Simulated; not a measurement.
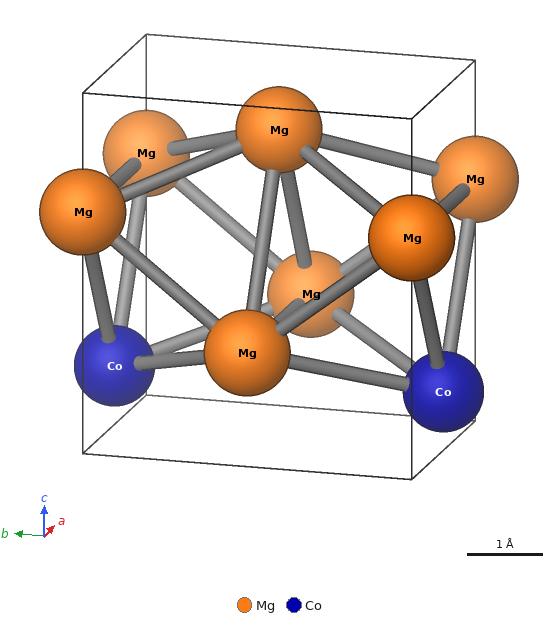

*The input geometry (ball-and-stick view of the cell of the calculation, seen at an oblique angle).*

**Single-point calculation of Mg$_{3}$Co**

- system: Mg$_{3}$Co (4 atoms in the cell)
- method: DFT PBE, scalar-relativistic, plane waves, PAW, spin-polarised

The structure derives from a Materials Project entry. It belongs to a series of runs on one base structure; here: input drawn at random. Figures and captions count atoms from 1; the log counts them from 0 in places.

**Input file**
```yaml
crystal:
  lattice:
    - [3.045493, 0.0, 0.0]
    - [0.0, 4.602405, 0.0]
    - [0.0, 0.0, 5.030919]
  atoms:
    - { symbol: Mg, position: [0.0, 0.0, 0.669959] }
    - { symbol: Mg, position: [0.0, 0.5, 0.31536] }
    - { symbol: Mg, position: [0.5, 0.5, 0.852429] }
    - { symbol: Co, position: [0.5, 0.0, 0.162251], spin: 1.3 }
basis:
  ecutwfc: 320
kpoints:
  mp_grid: { grid: [2, 1, 1] }
hamiltonian:
  xc: pbe
scf:
  occupations: { method: gaussian, width: 0.1 }
  lower_state_search: "off"
output:
  forces: true
  stress: true
  eigenvalues: true
  populations: true
  optics: { e_range: [0, 10], sigma: 0.2 }
magnetization:
  spin_polarized: true
```

Hardware: 1 thread of an x86-64 CPU, shared host.

Launch command:
```bash
dft run input.yaml --threads 1 --pin off --max-ram 1331MiB --backend cpu --events-out ev --progress --plain --runs-dir out
```

**Output**
```
Warning: basis.ecutwfc = 320 eV is below the records' recommended 420 eV, and the density's cutoff is lower with it unless basis.ecutrho_ratio is high enough to keep the records' density cutoff: compare with a run at a higher cutoff
Engine: dft, x86_64-unknown-linux-gnu
Pseudopotentials: kind: paw
Pseudopotential: Mg, paw, valence charge 10, recommended cutoff 420 eV (normal), Mg.paw
Pseudopotential: Co, paw, valence charge 17, recommended cutoff 420 eV (normal), Co.paw
Functional definition: PBE
  parameter kappa = 0.804
  parameter beta = 0.06672455060314922
  exchange = pbe_x(kappa = kappa, mu = beta*pi^2/3)
  correlation = pbe_c(beta = beta)
Crystal: 4 atoms, lattice volume = 70.516 Å³
Basis set: ecut = 320 eV, 907 PW (Γ), exchange–correlation on 36×54×60 points (8 copies of the dense FFT grid, shifted against one another)
Bands: 29, of which v1, the nominal top of the filled ones, is band 24 counted from 1 (23 counted from 0)
Symmetry: 4 space group operations
Space group: Pmm2 (ITA 25), of the structure as read, at distance tolerance 4.1e-5 Å
Magnetic group: BNS 25.57 (UNI 155), of the structure as read, at distance tolerance 4.1e-5 Å
k-points: 2
Non-local potential: Mg, projectors of the file, l = 0: 3, l = 1: 2, l = 2: 1
Non-local potential: Co, projectors of the file, l = 0: 3, l = 1: 2, l = 2: 3, l = 3: 1
PAW form: soft (Blöchl's): semilocal exchange-correlation on the pseudo side does not see the compensation charge
PAW one-centre angular grid: Mg, 110 points (default); XC on 64 Gauss nodes
PAW one-centre angular grid: Co, 590 points (default); XC on 64 Gauss nodes
Initial density: superposition of atomic densities (chi_scale 0.1, normalization cell, long waves kept (reshape's long-wave potential 0.01 eV rms))
Starting moments: Σ|m| = 1.3 μB on 1 of 4 sites
Initial wavefunctions: pseudopotential atomic-orbital guess
Functional: x = pbe(κ = 0.804, μ = 0.2195149727645171), c = pbe(β = 0.06672455060314922)
SCF iter   1: F=—  HF=-10895.442544 eV  |F-HF|=—  |Δ(HF+E_count)|=         —  Δρ=3.78e-2 (↑2.10e-2 ↓3.78e-2)  dr2=2.07e0  dr2_m=1.92e-1  M=1.000 μB ∫|m|=1.210 μB  β_m=0.30  ethr=3.10e-3  ⟨swp⟩=6.5  Hψ=448  notcnv=0
preconditioner: auto → Kerker (q_TF=auto, 2.550 Å⁻¹)  [metal: Δε(μ)=0.080 eV  Ē_g=5.212 eV  σ=0.100 eV  W_gap=0.42  n_scr=20 (ndim 8)  ℏωp=17.1 eV  f_vac=0.000  D(μ)=6.35/eV (n_scr^D=72)]
spin=Collinear: Kerker preconditioning applied to the charge; magnetization (m = ρ↑ − ρ↓) channel mixes plain (no charge-response kernel on spin).
SCF iter   2: F=—  HF=-10895.474884 eV  |F-HF|=—  |Δ(HF+E_count)|=   3.23e-2  Δρ=2.36e-2 (↑1.73e-2 ↓2.36e-2)  dr2=3.85e-1  dr2_m=8.76e-2  M=1.000 μB ∫|m|=1.345 μB  β_m=1.00  ethr=3.10e-3  ⟨swp⟩=2.0  Hψ=167  notcnv=0  defer=2
preconditioner: auto → Resta (q_TF=auto, 2.550 Å⁻¹)  ε∞=12.3  [insulator: Δε(μ)=0.828 eV  Ē_g=5.088 eV  σ=0.100 eV  W_gap=0.51  n_scr=20 (ndim 8)  ℏωp=17.1 eV  f_vac=0.000  D(μ)=6.52/eV (n_scr^D=72)  ε∞_Penn≈12.3]
spin=Collinear: Resta preconditioning applied to the charge; magnetization (m = ρ↑ − ρ↓) channel mixes plain (no charge-response kernel on spin).
SCF iter   3: F=—  HF=-10895.450033 eV  |F-HF|=—  |Δ(HF+E_count)|=   2.49e-2  Δρ=1.66e-2 (↑9.57e-3 ↓1.66e-2)  dr2=5.54e-1  dr2_m=2.04e-2  M=1.000 μB ∫|m|=1.319 μB  β_m=0.30  ethr=8.18e-4  ⟨swp⟩=2.0  Hψ=169  notcnv=0  defer=2
SCF iter   4: F=—  HF=-10895.423997 eV  |F-HF|=—  |Δ(HF+E_count)|=   2.60e-2  Δρ=7.25e-3 (↑4.13e-3 ↓7.25e-3)  dr2=5.22e-2  dr2_m=3.84e-3  M=1.000 μB ∫|m|=1.389 μB  β_m=1.00  ethr=8.18e-4  ⟨swp⟩=2.0  Hψ=167  notcnv=0  defer=2
SCF iter   5: F=—  HF=-10895.430562 eV  |F-HF|=—  |Δ(HF+E_count)|=   6.57e-3  Δρ=3.85e-3 (↑3.70e-3 ↓3.85e-3)  dr2=2.83e-2  dr2_m=7.40e-4  M=1.000 μB ∫|m|=1.406 μB  β_m=1.00  ethr=1.11e-4  ⟨swp⟩=1.0  Hψ=114  notcnv=0  defer=2
SCF iter   6: F=—  HF=-10895.438065 eV  |F-HF|=—  |Δ(HF+E_count)|=   7.50e-3  Δρ=3.56e-3 (↑1.28e-3 ↓3.56e-3)  dr2=2.75e-3  dr2_m=2.60e-3  M=1.000 μB ∫|m|=1.403 μB  β_m=0.30  ethr=6.02e-5  ⟨swp⟩=3.0  Hψ=217  notcnv=0  defer=2
Mixer restart at iter 6: flushing history
spin-set hold released at iteration 6 (site moments contracting): the magnetisation degrees of freedom join the quasi-Newton model from the next iteration; the mixer history was flushed
SCF iter   7: F=—  HF=-10895.441920 eV  |F-HF|=—  |Δ(HF+E_count)|=   3.86e-3  Δρ=3.67e-3 (↑7.87e-4 ↓3.67e-3)  dr2=2.45e-3  dr2_m=2.87e-3  M=1.000 μB ∫|m|=1.398 μB  β_m=0.65  ethr=5.86e-6  ⟨swp⟩=1.8  Hψ=121  notcnv=0  defer=2
SCF iter   8: F=—  HF=-10895.447341 eV  |F-HF|=—  |Δ(HF+E_count)|=   5.42e-3  Δρ=2.26e-3 (↑2.26e-3 ↓2.22e-3)  dr2=3.63e-3  dr2_m=1.61e-3  M=1.000 μB ∫|m|=1.399 μB  β_m=0.82  ethr=5.20e-6  ⟨swp⟩=2.0  Hψ=198  notcnv=0  defer=2
SCF iter   9: F=—  HF=-10895.457163 eV  |F-HF|=—  |Δ(HF+E_count)|=   9.82e-3  Δρ=1.06e-2 (↑1.82e-3 ↓1.06e-2)  dr2=7.86e-2  dr2_m=1.36e-2  M=1.000 μB ∫|m|=1.373 μB  β_m=0.91  ethr=5.20e-6  ⟨swp⟩=2.0  Hψ=213  notcnv=0  defer=2  recentre
SCF iter  10: F=—  HF=-10895.453543 eV  |F-HF|=—  |Δ(HF+E_count)|=   3.62e-3  Δρ=9.59e-3 (↑1.77e-3 ↓9.59e-3)  dr2=6.64e-2  dr2_m=1.10e-2  M=1.000 μB ∫|m|=1.379 μB  β_m=0.16  ethr=5.20e-6  ⟨swp⟩=1.2  Hψ=135  notcnv=0  defer=2
SCF iter  11: F=—  HF=-10895.453271 eV  |F-HF|=—  |Δ(HF+E_count)|=   2.72e-4  Δρ=5.68e-3 (↑1.50e-3 ↓5.68e-3)  dr2=8.87e-3  dr2_m=7.00e-3  M=1.000 μB ∫|m|=1.382 μB  β_m=0.77  ethr=5.20e-6  ⟨swp⟩=2.0  Hψ=210  notcnv=0  defer=2
SCF iter  12: F=—  HF=-10895.448387 eV  |F-HF|=—  |Δ(HF+E_count)|=   4.88e-3  Δρ=1.32e-3 (↑5.77e-4 ↓1.32e-3)  dr2=3.07e-4  dr2_m=4.29e-4  M=1.000 μB ∫|m|=1.408 μB  β_m=0.89  ethr=5.20e-6  ⟨swp⟩=2.0  Hψ=218  notcnv=0  defer=2
SCF iter  13: F=—  HF=-10895.448137 eV  |F-HF|=—  |Δ(HF+E_count)|=   2.50e-4  Δρ=7.56e-4 (↑3.76e-4 ↓7.56e-4)  dr2=3.90e-4  dr2_m=8.01e-5  M=1.000 μB ∫|m|=1.416 μB  β_m=0.94  ethr=6.54e-7  ⟨swp⟩=2.0  Hψ=226  notcnv=0  defer=2
SCF iter  14: F=—  HF=-10895.448128 eV  |F-HF|=—  |Δ(HF+E_count)|=   9.63e-6  Δρ=6.79e-4 (↑3.10e-5 ↓6.79e-4)  dr2=2.26e-4  dr2_m=7.26e-5  M=1.000 μB ∫|m|=1.412 μB  β_m=0.97  ethr=6.54e-7  ⟨swp⟩=2.0  Hψ=170  notcnv=0  defer=2
SCF iter  15: F=—  HF=-10895.448090 eV  |F-HF|=—  |Δ(HF+E_count)|=   3.81e-5  Δρ=3.52e-4 (↑6.46e-5 ↓3.52e-4)  dr2=8.68e-5  dr2_m=1.45e-5  M=1.000 μB ∫|m|=1.414 μB  β_m=0.99  ethr=4.82e-7  ⟨swp⟩=2.0  Hψ=120  notcnv=0  defer=2
SCF iter  16: F=—  HF=-10895.448037 eV  |F-HF|=—  |Δ(HF+E_count)|=   5.24e-5  Δρ=6.17e-5 (↑1.32e-5 ↓6.17e-5)  dr2=2.23e-6  dr2_m=4.32e-7  M=1.000 μB ∫|m|=1.415 μB  β_m=0.99  ethr=1.85e-7  ⟨swp⟩=1.2  Hψ=115  notcnv=0  defer=2
SCF iter  17: F=—  HF=-10895.448038 eV  |F-HF|=—  |Δ(HF+E_count)|=   8.05e-7  Δρ=7.11e-5 (↑1.82e-5 ↓7.11e-5)  dr2=3.36e-6  dr2_m=5.84e-7  M=1.000 μB ∫|m|=1.415 μB  β_m=0.99  ethr=4.75e-9  ⟨swp⟩=2.0  Hψ=166  notcnv=0  defer=2
SCF iter  18: F=—  HF=-10895.448041 eV  |F-HF|=—  |Δ(HF+E_count)|=   2.91e-6  Δρ=1.81e-4 (↑3.35e-5 ↓1.81e-4)  dr2=2.15e-5  dr2_m=3.98e-6  M=1.000 μB ∫|m|=1.416 μB  β_m=1.00  ethr=4.75e-9  ⟨swp⟩=2.0  Hψ=134  notcnv=0  defer=2  recentre
SCF iter  19: F=—  HF=-10895.448037 eV  |F-HF|=—  |Δ(HF+E_count)|=   3.42e-6  Δρ=1.45e-5 (↑2.41e-6 ↓1.45e-5)  dr2=8.84e-8  dr2_m=3.02e-8  M=1.000 μB ∫|m|=1.415 μB  β_m=1.00  ethr=4.75e-9  ⟨swp⟩=2.0  Hψ=168  notcnv=0  defer=2
SCF iter  20: F=—  HF=-10895.448037 eV  |F-HF|=—  |Δ(HF+E_count)|=   3.80e-8  Δρ=4.16e-6 (↑1.26e-6 ↓4.16e-6)  dr2=7.48e-9  dr2_m=2.28e-9  M=1.000 μB ∫|m|=1.415 μB  β_m=0.97  ethr=1.88e-10  ⟨swp⟩=2.2  Hψ=182  notcnv=0  defer=2
SCF iter  21: F=—  HF=-10895.448037 eV  |F-HF|=—  |Δ(HF+E_count)|=   1.21e-9  Δρ=1.45e-6 (↑5.05e-7 ↓1.45e-6)  dr2=1.94e-9  dr2_m=1.82e-10  M=1.000 μB ∫|m|=1.415 μB  β_m=0.98  ethr=1.59e-11  ⟨swp⟩=2.5  Hψ=173  notcnv=0  defer=2
SCF iter  22: F=—  HF=-10895.448037 eV  |F-HF|=—  |Δ(HF+E_count)|=  1.04e-10  Δρ=2.84e-7 (↑6.91e-8 ↓2.84e-7)  dr2=4.79e-11  dr2_m=1.11e-11  M=1.000 μB ∫|m|=1.415 μB  β_m=0.99  ethr=4.12e-12  ⟨swp⟩=1.5  Hψ=117  notcnv=0  defer=2
SCF iter  23: F=—  HF=-10895.448037 eV  |F-HF|=—  |Δ(HF+E_count)|=  4.55e-11  Δρ=1.57e-7 (↑6.96e-8 ↓1.57e-7)  dr2=2.27e-11  dr2_m=2.08e-12  M=1.000 μB ∫|m|=1.415 μB  β_m=0.82  ethr=1.00e-12  ⟨swp⟩=1.0  Hψ=114  notcnv=0  defer=2
SCF iter  24: F=—  HF=-10895.448037 eV  |F-HF|=—  |Δ(HF+E_count)|=  9.09e-12  Δρ=2.96e-7 (↑5.40e-8 ↓2.96e-7)  dr2=5.53e-11  dr2_m=1.09e-11  M=1.000 μB ∫|m|=1.415 μB  β_m=0.86  ethr=1.00e-12  ⟨swp⟩=1.0  Hψ=114  notcnv=0  defer=2  recentre
SCF iter  25: F=-10895.448037 eV  HF=-10895.448037 eV  |F-HF|=0.00e0  |Δ(HF+E_count)|=  1.27e-11  Δρ=2.44e-8 (↑1.59e-8 ↓2.44e-8)  dr2=7.34e-13  dr2_m=4.00e-14  M=1.000 μB ∫|m|=1.415 μB  ethr=1.00e-12  ⟨swp⟩=5.5  Hψ=470  notcnv=0
The SCF converged. Along the directions that its mixing steps explored, a Ritz value of the dielectric operator 1 − χ₀K read negative at each of the last 4 readings (its real part and the size of its imaginary part sum to between -0.89 and -0.79).
SCF 1 converged in 25 iterations: F = -10895.448037 eV  dr2 = 7.34e-13
  greatest PAW one-centre occupation: 1.002 electrons in one spin orbital (limit 2), on the Co atom at site 3 (counted from 0), in its partial waves of l = 1
```

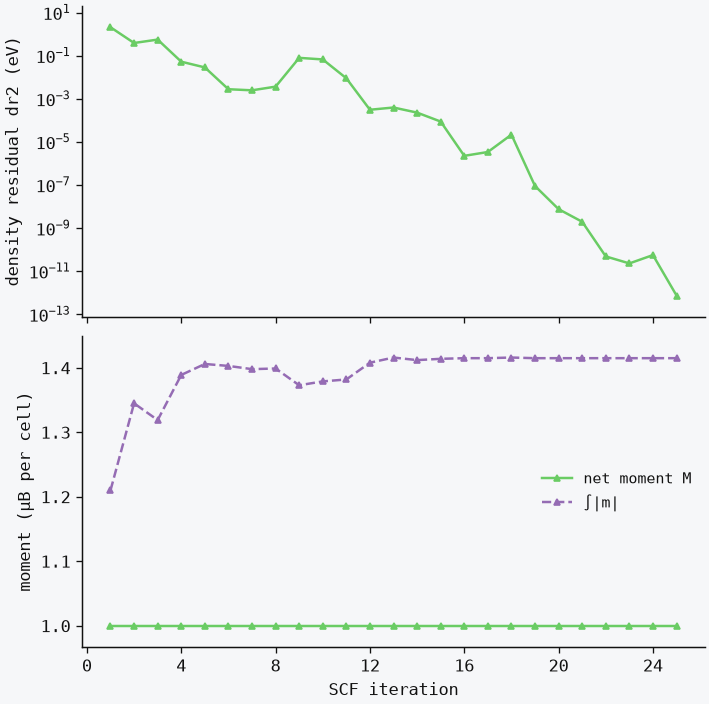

*Convergence of the self-consistent field: density residual dr2 and magnetic moment against the SCF iteration.*

The residual falls unevenly and jumps up by a factor of two or more 3 times on the way down. The net moment stays at 1.0 μB per cell.

```
Optics k sum: 0 of 2 k-points
Optics k sum: 1 of 2 k-points
Optics k sum: 2 of 2 k-points
Optics k sum: 0 of 2 k-points
Optics k sum: 1 of 2 k-points
Optics k sum: 2 of 2 k-points
Optics k sum: 0 of 2 k-points
Optics k sum: 1 of 2 k-points
Optics k sum: 2 of 2 k-points
Optics k sum: 0 of 2 k-points
Optics k sum: 1 of 2 k-points
Optics k sum: 2 of 2 k-points
No search for a lower state was made along the close's negative reading: the deck asks for none (scf.lower_state_search: off) (following: asked_to_warn; scf.lower_state_search in the input reference).
SCF converged after 25 iterations
Magnetization: 1.0000 μB (24.0000 up, 23.0000 down)
Absolute magnetization: 1.4153 μB (∫|ρ↑−ρ↓|, with the PAW one-centre terms)
Spin contamination: 0.0414 ħ² per cell (⟨S²⟩ above its minimum at these occupations)
Per-site moments (μB) at R_I (Å): [(-0.035894943307536065, 1.1992834732999633), (-0.029377706145147182, 1.1478215943749623), (-0.003625101659208105, 1.1465011041227162), (1.1532783525261303, 1.1465011041227162)]
Free energy (F): -10895.448037 eV
Harris-Foulkes:  -10895.448037 eV  (|F-HF|=0.00e0)
Internal energy: -10895.418374 eV  (E = F + TS)
E sigma→0 (E₀):  -10895.433206 eV
Entropy (-TS):   -0.029664 eV (-7.416 meV/atom)
Fermi energy:    8.516717 eV
--- Per-component energies (eV) ---
  E_band       = -1382.688320
  E_kinetic    = 681.196589
  E_local      = -8431.741773  (includes V_loc(G=0)·N_el)
  E_nonlocal   = 756.179758
  E_hartree    = 3259.876606
  E_xc         = -243.801431
  E_vxc        = -314.436049  (∫ρ·V_xc dr)
  E_paw        = -2403.352732  (= ΣΔE_a)
  E_vpaw       = -593.639871  (= ΣTr[D̂ρ^β])
  E_aug_tail   = -0.000253  (compensation charges beyond the density's cutoff)
  E_ewald      = -4513.775138
  E_smearing   = -0.029664  (= −TS)
  E_closure    = 0.000000  (closes the sum)
  Σ components = -10895.448037   (vs F -10895.448037, Δ=0.00e0)
--- Forces (eV/Å), atoms counted from 1 ---
  atom   1  Mg     0.00000000     0.00000000    -0.12334514
  atom   2  Mg     0.00000000     0.00000000     0.20835325
  atom   3  Mg     0.00000000     0.00000000    -0.24418152
  atom   4  Co     0.00000000     0.00000000     0.15917383
  max |Σ_I F_I| component: 4.16e-7 eV/Å
--- Stress (GPa, compression-positive) ---
       -2.886299       0.000000       0.000000
        0.000000       0.422334       0.000000
        0.000000       0.000000       8.587289
  P = ⅓ Tr σ = 2.0411 GPa (20.411 kbar)
--- Band table (eV) ---
  k-point 0 ↑: bands = ["-86.4598", "-67.1955", "-67.1045", "-67.0963", "-50.0135", "-49.8696", "-49.4055", "-33.9750", "-33.9593", "-33.9190", "-33.8997", "-33.8637", "-33.8442", "-33.8437", "-33.8269", "-33.7992", "0.8896", "5.6041", "6.1522", "6.7847", "7.0237", "7.2538", "7.4325", "7.6887", "7.6997", "9.7059", "12.6564", "13.7748", "14.1703"]
  k-point 1 ↑: bands = ["-86.4608", "-67.1935", "-67.0996", "-67.0974", "-50.0307", "-49.8675", "-49.4062", "-33.9878", "-33.9672", "-33.9111", "-33.8893", "-33.8890", "-33.8748", "-33.8565", "-33.8304", "-33.7976", "4.5216", "4.9906", "6.3164", "6.6428", "6.7438", "7.2922", "7.7926", "10.3197", "10.4388", "11.0027", "11.0119", "11.3479", "12.0054"]
  k-point 0 ↓: bands = ["-85.1362", "-67.2053", "-67.1094", "-67.0993", "-48.5627", "-48.5569", "-48.2891", "-33.9815", "-33.9716", "-33.9256", "-33.9116", "-33.8692", "-33.8477", "-33.8453", "-33.8277", "-33.8091", "0.8525", "5.8755", "6.7422", "7.1908", "7.3409", "7.6954", "8.3972", "8.4861", "8.5387", "10.1859", "12.6580", "13.7358", "14.2381"]
  k-point 1 ↓: bands = ["-85.1373", "-67.2033", "-67.1055", "-67.0994", "-48.5606", "-48.5574", "-48.3077", "-34.0007", "-33.9740", "-33.9204", "-33.8985", "-33.8972", "-33.8768", "-33.8571", "-33.8308", "-33.8076", "4.6032", "4.9474", "7.2408", "7.2642", "7.3800", "7.9714", "9.4839", "10.3675", "10.4689", "10.9940", "11.2693", "11.4693", "12.1020"]
--- Löwdin populations: 4 sites ---
  site symbol       q [e]    m [muB]
     0     Mg      9.0774    -0.0339
     1     Mg      9.2008    -0.0299
     2     Mg      9.3045     0.0258
     3     Co     17.3942     1.1405
  spilling = 0.043046 (of n_electrons = 47.000000)
```

**File populations.tsv**
```
# site	symbol	l	j	q_up	q_dn
# orbitals = lowdin
# n_electrons = 47.000000
# spilling = 0.043046
0	Mg	0_2S	-	0.998841	0.998877
0	Mg	0_3S	-	0.522961	0.556783
0	Mg	1_2P	-	2.999978	2.999977
1	Mg	0_2S	-	0.999019	0.999028
1	Mg	0_3S	-	0.586445	0.616358
1	Mg	1_2P	-	2.999969	2.999966
2	Mg	0_2S	-	0.999020	0.999028
2	Mg	0_3S	-	0.666164	0.640335
2	Mg	1_2P	-	2.999956	2.999958
3	Co	0_3S	-	0.997677	0.997756
3	Co	0_4S	-	0.587175	0.557291
3	Co	1_3P	-	2.999749	2.999687
3	Co	2_3D	-	4.682734	3.572101
```

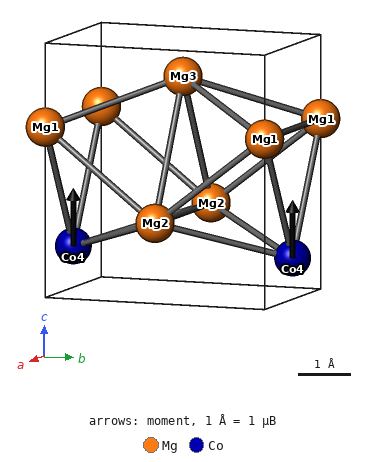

*Magnetic moments of the sites as black arrows (ball-and-stick view of the cell of the calculation, seen slightly off an axis; atoms are numbered from 1 in the order of the input); small moments hardly show. The run is collinear, so the axis drawn is arbitrary.*

Site moments: Co4 (1.15 μB). They are counted near the atoms and needn't add up to the moment of the cell.

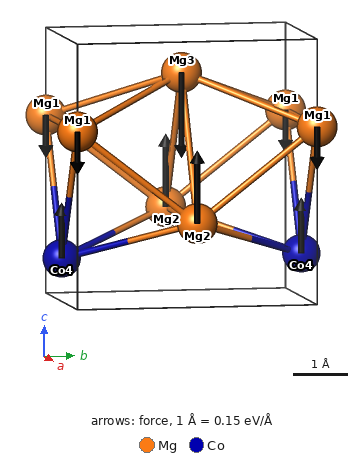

*Forces on the atoms as black arrows (ball-and-stick view of the cell of the calculation, seen slightly off an axis; atoms are numbered from 1 in the order of the input).*

The largest act on Mg3 (0.24 eV/Å); Mg2 (0.21 eV/Å); Co4 (0.16 eV/Å); Mg1 (0.12 eV/Å). 

**Summary**

| quantity | value |
| --- | --- |
| outcome | converged |
| space group (tolerance 0.01 Å) | Pmm2 (25) |
| electrons treated | 47 |
| free energy | −10895.4480 eV |
| Fermi energy | 8.517 eV |
| gap on the k-point mesh | none (metallic) |
| net moment of the cell | 1.00 μB |
| integrated absolute moment | 1.42 μB |
| pressure | 2.04 GPa |
| largest force (length of the vector) | 0.244 eV/Å |
| wall time | 38 s |
| peak memory | 0.48 GiB |

The k-point mesh is coarse (a preliminary or cheap run), so energies and forces are approximate. The electronic state found may not be the lowest one. The program warns: the cutoff is below the recommended one; a screening estimate came out negative during mixing; the optical spectrum is taken on partly filled bands.
